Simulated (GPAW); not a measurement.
The O K edge of atom 3 in SrOsO3 (Pm-3m), with 2 Os at 2.00 Å (linear, site symmetry 4/mmm), was computed in 2 ways: excited-electron core hole (neutral cell) and no core hole. Program and functional: GPAW, LDA, without spin-orbit coupling, Gaussian full width 0.9 eV up to 4 eV, rising linearly to 3.5 eV at 25 eV; cells of 5 and 10 atoms (the run without a hole in the smaller).

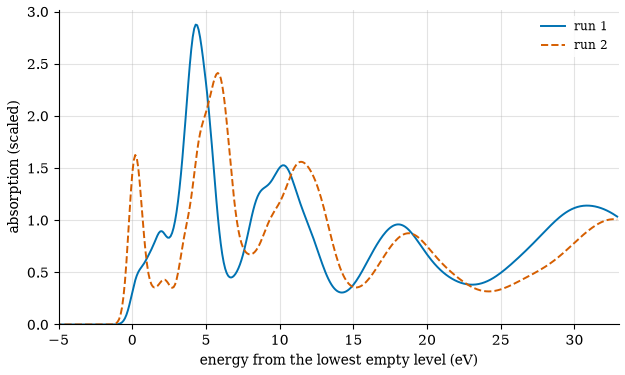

Each run is counted from its own lowest empty level or Fermi level and scaled to a mean of 1 over its first 20 eV.

Which run is which?

Run 1: excited-electron core hole (neutral cell) (area from −2 to 6 eV 8.3, main maxima 2.0 eV (0.89), 4.3 eV (2.88), 10.2 eV (1.53) and 18.1 eV (0.96)). Run 2: no core hole (area from −2 to 6 eV 7.4, main maxima 0.2 eV (1.63), 5.8 eV (2.41), 11.5 eV (1.56) and 18.7 eV (0.87)). With each curve scaled to its own mean, the area from −2 to 6 eV with the hole is 8.3 against 7.4, and the centre of weight from −1 to 20 eV moves by -0.1 eV (first and strongest maxima below 20 eV: 0.2 eV (1.63), 5.8 eV (2.41) and 11.5 eV (1.56) without the hole, 2.0 eV (0.89), 4.3 eV (2.88), 10.2 eV (1.53) and 18.1 eV (0.96) with it); the shape changes all the same, by 53 % r.m.s.

What the underlying runs cost (GPAW, LDA, SrOsO3, cutoff 500 eV), all on 4 MPI ranks of Intel Xeon Platinum 8488C (Sapphire Rapids), shared host:

| run | atoms | k-mesh | spectrum's k-mesh | empty bands | core hole | wall time |
| --- | --- | --- | --- | --- | --- | --- |
| SCF | 5 | 6×6×6 | – | – | – | 10 s |
| core-level spectrum | 5 | 9×9×9 | 8×8×8 | 46 | – | 40 s |
| core-level spectrum | 10 | 6×6×6 | 8×8×8 | 89 | XCH | 2.7 min |

[Hosts, paths, dates, database ids (printed as entryN), source tags and the programs' standing remarks are cut or masked in the printed files.]

[Lists of maxima count a maximum above −3 eV only where it reaches 4 % of the highest in the window and stands out from its surroundings by 2 % of it (1.5 % where it reaches 55 %); shoulders and weaker maxima are passed over, and of the rest the first, up to two pre-edge ones and the few strongest are named.]
